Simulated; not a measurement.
# Formation energy of Zn_i in ZnO

A Zn interstitial, placed in a void with 6 neighbours (Zn_i) in ZnO (P6₃mc), in a supercell of 72 atoms, by r²SCAN. Zero on the horizontal axis is the valence edge.

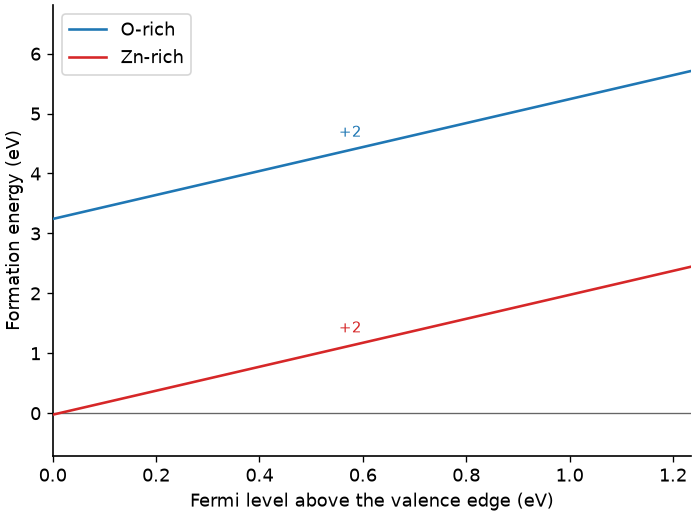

Of the charge states that were run, from +2 to −1, +2 is the lowest for every Fermi level in the gap, so no transition level lies there. Going from O-rich to Zn-rich conditions lowers all formation energies by 3.27 eV and leaves the transition levels where they are. Under Zn-rich conditions the energy falls below zero for some positions of the Fermi level, where the crystal would take up the defect by itself. Compounds other than the host aren't considered in these limits. Charge states from +2 to −1 were run. In charge state −1 carriers would sit in a band of the host, so it is left out. Only this site was run; in some charge states another one may be lower. The corrections for finite cell size reach 1.26 eV. The gap is 1.23 eV in r²SCAN, as a rule still less than the measured one.

Values given without a source come from calculations.

Wall times in the study that this comes from, which may hold more runs than are used here, on shared hosts:

| run | level | formula | atoms | charge | k-mesh | cutoff | hardware | runs | wall time |
| --- | --- | --- | --- | --- | --- | --- | --- | --- | --- |
| cell relaxation | r2SCAN | ZnO | 4 | 0 | 10×10×6 | 500 eV | 1 × NVIDIA GB200 (shared by up to 2 runs) with 32 threads of Arm Neoverse V2 | 1 | 2.2 s |
| relaxation of atoms | r2SCAN | ZnO | 72 | 0 | 1×1×1 | 500 eV | 1 × NVIDIA GB200 (shared by up to 2 runs) with 32 threads of Arm Neoverse V2 | 2 | 1.9 to 4.1 s each |
| SCF | r2SCAN | ZnO | 4 | 0 | 10×10×6 | 500 eV | 1 × NVIDIA GB200 (shared by up to 2 runs) with 32 threads of Arm Neoverse V2 | 1 | 1 s |
| SCF | r2SCAN | ZnO | 72 | 0 | 1×1×1 | 500 eV | 1 × NVIDIA GB200 (shared by up to 2 runs) with 32 threads of Arm Neoverse V2 | 2 | 1.3 to 1.4 s each |
| relaxation of atoms | r2SCAN, spin-polarised | Zn37O36 | 73 | -1 to +1 | 1×1×1 | 500 eV | 1 × NVIDIA GB200 (shared by up to 2 runs) with 32 threads of Arm Neoverse V2 | 2 | 9.9 to 16 s each |
| relaxation of atoms | r2SCAN | Zn37O36 | 73 | 0 to +2 | 1×1×1 | 500 eV | 1 × NVIDIA GB200 (shared by up to 2 runs) with 32 threads of Arm Neoverse V2 | 2 | 6.7 to 8.2 s each |
| relaxation of atoms | r2SCAN | ZnO | 4 | 0 | 3×3×2 | 500 eV | 1 × NVIDIA GB200 (shared by up to 2 runs) with 32 threads of Arm Neoverse V2 | 1 | 2.1 s |
| SCF and fields at the nuclei, from a saved state | r2SCAN, spin-polarised | Zn37O36 | 73 | -1 to +1 | 2×2×2 | 500 eV | 1 × NVIDIA GB200 (shared by up to 2 runs) with 32 threads of Arm Neoverse V2 | 2 | 9.1 to 9.3 s each |
| SCF, from a saved state | r2SCAN | Zn37O36 | 73 | 0 to +2 | 2×2×2 | 500 eV | 1 × NVIDIA GB200 (shared by up to 2 runs) with 32 threads of Arm Neoverse V2 | 2 | 3.7 to 3.9 s each |
| SCF and bands | r2SCAN | ZnO | 4 | 0 | 6×6×4 | 500 eV | 1 × NVIDIA GB200 (shared by up to 2 runs) with 32 threads of Arm Neoverse V2 | 1 | 2.1 s |
| place-levels (post-processing) | r2SCAN | Zn37O36 | 73 | 0 | – | – | 32 threads of Arm Neoverse V2 | 1 | 0.25 s |

Each time is that of one step. Some steps read the files of earlier runs, which need not all be listed here.
